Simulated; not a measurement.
# Direct or indirect: GeF4 sheet (P4/mmm)

```
Ge F
1.0
     3.84387    0.00000    0.00000
     3.84387    3.84387    0.00000
     0.00000    0.00000   18.43000
Ge F
1 4
Cartesian
  0.0000 0.0000 9.2150
  3.8439 1.9219 9.2150
  1.9219 0.0000 9.2150
  0.0000 0.0000 10.9294
  0.0000 0.0000 7.5006
```

Method: PBE, independent particles, without spin-orbit coupling, line width 0.1 eV (Gaussian). The band structure gives a fundamental gap of 4.35 eV. The spectrum of vertical transitions near the edge:

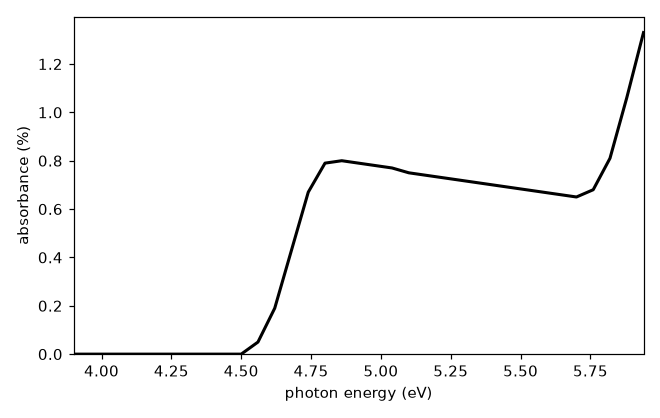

Problem. Is the gap direct or indirect, and about where do vertical transitions set in?

Solution. Indirect, by the band path, whose least direct gap is 4.68 eV. The curves fit this: they stay near zero above 4.35 eV and rise only from about 4.7 eV, though a forbidden direct transition would look alike. Lines are broadened by 0.1 eV, which spreads the edge, and phonons, which would give weak absorption from the fundamental gap up, are left out.

Note: cells built here by substitution need not match a known phase.

Run times and hardware (PBE, GeF4, 5 atoms, k-mesh 10×10×1, cutoff 420 eV), all on 4 threads of Intel Xeon Platinum 8375C at 2.90GHz (Ice Lake), shared host:

| run | dense mesh | wall time |
| --- | --- | --- |
| cell relaxation | – | 15 s |
| SCF and bands | – | 4.6 s |
| SCF and optical response | 14×14×1 | 19 s |

[Logs are printed without paths, hosts, clocks, repeated set-up lines and the standing remarks that a program may print on its own settings, such as how far it seeks lower states.]
